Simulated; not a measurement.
# CH2Ge (triplet): from Hartree-Fock to the top rungs at distance Ge1–C2 = 5.355 Å, cc-pVTZ

How much of the correlation energy of CH2Ge (triplet) does each wave-function method recover here?

The runs use an electronic-structure code, Gaussian basis; cc-pVTZ, core rule «outside noble gas», up to 15 orbitals frozen.

The runs, in order: UHF; CCSD(T) on ROHF; CCSD(T) on UHF; BCCD(T) on ROHF; CCSDT(Q) on ROHF; CCSDT(Q) on UHF; CASSCF and NEVPT2, 4 electrons in 4 orbitals; CASSCF and NEVPT2, 10 electrons in 10 orbitals.

1 further run of the same task is left out (for a known fault of the program). Runs told in other sessions of the task aren't counted.

## 1. What is computed

The geometry derives from a PBE0/def2-TZVP stationary point (not a proven minimum). One bond is set to the value named and the two fragments are kept rigid. No spin-orbit coupling is included. The filled d shell of Ge may be among the frozen orbitals whatever the setting's name suggests.

4 atoms, charge 0, spin multiplicity 3.

Atoms are counted from 1 here; the program's logs count them from 0.

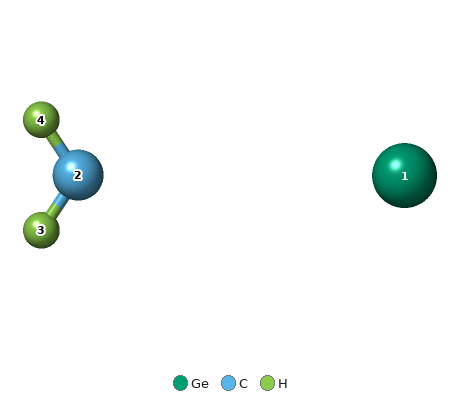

The structure; germanium teal, carbon blue, hydrogen green; atoms are numbered from 1 in the order of the file.

In the tables R marks a restricted open-shell determinant and U an unrestricted one; 'pair' is the active space of 4 electrons in 4 orbitals; 'valence' is the active space of 10 electrons in 10 orbitals; energies count from the table's Hartree-Fock row.

## 2. UHF

The input, in.yaml:

```yaml
crystal:
  periodic: [false, false, false]
  atoms:
    - {symbol: Ge, position_ang: [0.000000, 0.000000, 4.317735]}
    - {symbol: C, position_ang: [0.000000, 0.000000, -1.037265]}
    - {symbol: H, position_ang: [0.000000, 0.908852, -1.640235]}
    - {symbol: H, position_ang: [0.000000, -0.908852, -1.640236]}
basis:
  gaussian: {orbitals: cc-pVTZ}
magnetization: {spin_polarized: true, initial_magnetization: 2}
hamiltonian: {xc: hf}
output: {orbitals: {seedname: orbitals}}
```

Started as:

```
$ dft run in.yaml --threads 1 --pin off --events-out ev --progress --plain --max-ram 2816MiB --backend cpu
```

Log:

```text
Functional definition: HF
  name "HF"
  cite "Fock, Z. Phys. 61, 126 (1930) doi:10.1007/BF01340294"
  parent pbe
  exchange = exact_x
  correlation = 0
804 factors; their error is unknown
mean field evaluation 1: about -57523.4429 eV, gradient 2.0e1 eV
mean field evaluation 2: about -57488.8330 eV, gradient 4.2e1 eV
mean field evaluation 4: about -57526.0053 eV, gradient 6.8e0 eV
mean field evaluation 8: about -57527.0904 eV, gradient 6.8e0 eV
mean field evaluation 16: about -57530.9124 eV, gradient 1.6e0 eV
mean field evaluation 32: about -57532.3676 eV, gradient 1.4e-5 eV
mean field evaluation 64: about -57531.1827 eV, gradient 8.2e-2 eV
mean field evaluation 96: about -57532.4968 eV, gradient 3.6e-3 eV
mean field evaluation 128: about -57532.4967 eV, gradient 6.2e-4 eV
mean field evaluation 160: about -57530.7163 eV, gradient 4.1e0 eV
mean field evaluation 192: about -57532.4967 eV, gradient 1.0e-4 eV
mean field evaluation 224: about -57531.4175 eV, gradient 9.5e0 eV
mean field evaluation 256: about -57532.4967 eV, gradient 8.3e-4 eV
mean field evaluation 288: about -57532.4859 eV, gradient 3.4e-3 eV
mean field evaluation 320: about -57531.2816 eV, gradient 6.4e0 eV
mean field evaluation 352: about -57532.4967 eV, gradient 2.4e-6 eV
mean field evaluation 384: about -57530.9412 eV, gradient 7.7e-1 eV
mean field evaluation 416: about -57525.2085 eV, gradient 3.8e0 eV
mean field evaluation 448: about -57527.8135 eV, gradient 6.5e0 eV
mean field evaluation 480: about -57528.3010 eV, gradient 9.7e-1 eV
mean field -57532.49678826 eV, -2114.2802600416 hartree, gradient 1.5e-6 eV, S^2 3.044196; 11 other end points of the search recorded, 0 dependent functions left out
reference -57532.49678826 eV, -2114.2802600416 hartree; 21, 19 occupied and 80, 82 virtual orbitals, 804 factors
Total energy: -57532.49678826 eV, -2114.2802600416 hartree
```

Wall time 33 s (1 thread of AMD EPYC 7R13, shared host); peak memory 0.26 GiB.

From the report: ⟨S²⟩ of the determinant 3.044 (pure triplet: 2.00). The determinant of HF (⟨S²⟩ 3.04) is far from a pure spin state, so its energy mixes those of several spin states; that is harmless only where they are near-degenerate.

## 3. CCSD(T) on ROHF

Edit in.yaml of step 2 so:

```diff
@@ -9,4 +9,3 @@
   gaussian: {orbitals: cc-pVTZ}
-magnetization: {spin_polarized: true, initial_magnetization: 2}
-hamiltonian: {xc: hf}
-output: {orbitals: {seedname: orbitals}}
+magnetization: {spin_polarized: false, initial_magnetization: 2}
+correlation: {method: ccsd_t, electrons: outside_noble_gas}
```

Started as:

```
$ dft run in.yaml --threads 2 --pin off --events-out ev --progress --plain --max-ram 16896MiB --backend cuda --devices 0, --max-vram 18GiB
```

Log, shortened:

```text
Functional definition: HF
  name "HF"
  cite "Fock, Z. Phys. 61, 126 (1930) doi:10.1007/BF01340294"
  parent pbe
[...]
609 factors; integrals over basis functions are off by at most 7.3e-4 eV
[...]
mean field -57531.64954801 eV, -2114.2491245367 hartree, gradient 4.8e-6 eV, S^2 2.000000; 20 other end points of the search recorded, 0 dependent functions left out
[...]
determinant -57531.64954801 eV, -2114.2491245367 hartree, with singles and doubles -57538.07228186 eV, -2114.4851556523 hartree
determinant -57531.59715094 eV, -2114.2471989798 hartree, with singles and doubles -57538.02769776 eV, -2114.4835172167 hartree
determinant -57531.59612229 eV, -2114.2471611775 hartree, with singles and doubles -57538.02664808 eV, -2114.4834786418 hartree
determinant -57531.08344951 eV, -2114.2283208007 hartree, with singles and doubles -57537.44244353 eV, -2114.4620095206 hartree
[...]
determinant -57531.64954801 eV, -2114.2491245367 hartree, with singles and doubles -57537.94788488 eV, -2114.4805841476 hartree
determinant -57531.59715094 eV, -2114.2471989798 hartree, with singles and doubles -57537.90402817 eV, -2114.4789724433 hartree
determinant -57531.59612229 eV, -2114.2471611775 hartree, with singles and doubles -57537.90330162 eV, -2114.4789457427 hartree
unrestricted determinant -57532.49745421 eV, -2114.2802845148 hartree, S^2 3.0442
15 core orbitals not correlated: weight in the atoms' cores, before any rotation towards them, 1.000 or more for the frozen orbitals, at most 0.000 for the correlated occupied ones
reference -57531.64954801 eV, -2114.2491245367 hartree; 6, 4 occupied and 80, 82 virtual orbitals, 609 factors
second order -5.15406221 eV of doubles, -0.05737102 eV of singles
cycle   1  -6.29833685 eV  change    2.0e-8 eV  update   6.2e-6
perturbative correction -0.18459152 eV, -0.0067836134 hartree
Total energy: -57538.13247639 eV, -2114.4873677603 hartree
```

Wall time 24 s (1 × H100 (card shared with other runs) with 2 threads of AMD EPYC 7R13, shared host); peak host memory 0.8 GiB.

From the report: correlation -6.4829 eV; T1 0.014; largest double amplitude 0.13.

## 4. CCSD(T) on UHF

Edit in.yaml of step 3 so:

```diff
@@ -9,3 +9,3 @@
   gaussian: {orbitals: cc-pVTZ}
-magnetization: {spin_polarized: false, initial_magnetization: 2}
+magnetization: {spin_polarized: true, initial_magnetization: 2}
 correlation: {method: ccsd_t, electrons: outside_noble_gas}
```

The command is unchanged.

Log, shortened:

```text
Functional definition: HF
  name "HF"
  cite "Fock, Z. Phys. 61, 126 (1930) doi:10.1007/BF01340294"
  parent pbe
[...]
609 factors; integrals over basis functions are off by at most 7.3e-4 eV
[...]
mean field -57532.49745421 eV, -2114.2802845148 hartree, gradient 2.5e-10 eV, S^2 3.044196; 44 other end points of the search recorded, 0 dependent functions left out
determinant -57532.49745421 eV, -2114.2802845148 hartree, with singles and doubles -57538.08526523 eV, -2114.4856327822 hartree
determinant -57532.49739403 eV, -2114.2802823032 hartree, with singles and doubles -57538.08525984 eV, -2114.4856325843 hartree
determinant -57532.49019686 eV, -2114.2800178122 hartree, with singles and doubles -57538.07489247 eV, -2114.4852515904 hartree
determinant -57532.48908817 eV, -2114.2799770684 hartree, with singles and doubles -57538.07370455 eV, -2114.4852079352 hartree
[...]
determinant -57531.75367886 eV, -2114.2529512749 hartree, with singles and doubles -57537.96160502 eV, -2114.4810883532 hartree
determinant -57531.70203145 eV, -2114.2510532677 hartree, with singles and doubles -57537.91783598 eV, -2114.4794798708 hartree
determinant -57531.70101598 eV, -2114.2510159496 hartree, with singles and doubles -57537.91711161 eV, -2114.4794532509 hartree
15 core orbitals not correlated: weight in the atoms' cores, before any rotation towards them, 1.000 or more for the frozen orbitals, at most 0.000 for the correlated occupied ones
reference -57532.39624733 eV, -2114.2765652306 hartree; 6, 4 occupied and 80, 82 virtual orbitals, 609 factors
second order -4.71366828 eV of doubles, -0.00000000 eV of singles
cycle   1  -5.72142512 eV  change   -3.1e-7 eV  update   3.7e-6
perturbative correction -0.16846373 eV, -0.0061909280 hartree
WARN: the results are in doubt because among natural orbitals the method converges to other amplitudes
Total energy: -57538.28613619 eV, -2114.4930146538 hartree
In doubt: among natural orbitals the method converges to other amplitudes
```

Wall time 30 s (1 × H100 (card shared with other runs) with 2 threads of AMD EPYC 7R13, shared host); peak host memory 0.82 GiB.

From the report: ⟨S²⟩ of the determinant 2.806 (pure triplet: 2.00); correlation -5.8899 eV; T1 0.009; largest double amplitude 0.10. The determinant of CCSD(T) (⟨S²⟩ 2.81) is far from a pure spin state, so its energy mixes those of several spin states; high orders of coupled cluster remove much of that, low ones don't. Mind the lines of doubt at the end of the log.

## 5. BCCD(T) on ROHF

Edit in.yaml of step 4 so:

```diff
@@ -9,3 +9,3 @@
   gaussian: {orbitals: cc-pVTZ}
-magnetization: {spin_polarized: true, initial_magnetization: 2}
-correlation: {method: ccsd_t, electrons: outside_noble_gas}
+magnetization: {spin_polarized: false, initial_magnetization: 2}
+correlation: {method: bccd_t, electrons: outside_noble_gas}
```

Launched as before.

Log, shortened:

```text
Functional definition: HF
  name "HF"
  cite "Fock, Z. Phys. 61, 126 (1930) doi:10.1007/BF01340294"
  parent pbe
[...]
609 factors; integrals over basis functions are off by at most 7.3e-4 eV
[...]
mean field -57531.64954801 eV, -2114.2491245367 hartree, gradient 4.8e-6 eV, S^2 2.000000; 20 other end points of the search recorded, 0 dependent functions left out
[...]
determinant -57531.64954801 eV, -2114.2491245367 hartree, with singles and doubles -57538.07228186 eV, -2114.4851556523 hartree
determinant -57531.59715094 eV, -2114.2471989798 hartree, with singles and doubles -57538.02769776 eV, -2114.4835172167 hartree
determinant -57531.59612229 eV, -2114.2471611775 hartree, with singles and doubles -57538.02664808 eV, -2114.4834786418 hartree
determinant -57531.08344951 eV, -2114.2283208007 hartree, with singles and doubles -57537.44244353 eV, -2114.4620095206 hartree
[...]
determinant -57531.64954801 eV, -2114.2491245367 hartree, with singles and doubles -57537.94788488 eV, -2114.4805841476 hartree
determinant -57531.59715094 eV, -2114.2471989798 hartree, with singles and doubles -57537.90402817 eV, -2114.4789724433 hartree
determinant -57531.59612229 eV, -2114.2471611775 hartree, with singles and doubles -57537.90330162 eV, -2114.4789457427 hartree
unrestricted determinant -57532.49745421 eV, -2114.2802845148 hartree, S^2 3.0442
15 core orbitals not correlated: weight in the atoms' cores, before any rotation towards them, 1.000 or more for the frozen orbitals, at most 0.000 for the correlated occupied ones
reference -57531.64954801 eV, -2114.2491245367 hartree; 6, 4 occupied and 80, 82 virtual orbitals, 609 factors
second order -5.15406221 eV of doubles, -0.05737102 eV of singles
cycle   1  -6.29880902 eV  change   -4.7e-4 eV  update   2.3e-3
[...]
cycle   6  -6.29708991 eV  change    1.5e-6 eV  update   6.8e-6
perturbative correction -0.18591513 eV, -0.0068322551 hartree
Total energy: -57538.13255305 eV, -2114.4873705775 hartree
```

Run time: 14 s. Hardware: 1 × H100 (card shared with other runs) with 2 threads of AMD EPYC 7R13, shared host; peak host memory 0.8 GiB.

From the report: correlation -6.4830 eV; largest double amplitude 0.13.

(Continued in part 2 of 2.)
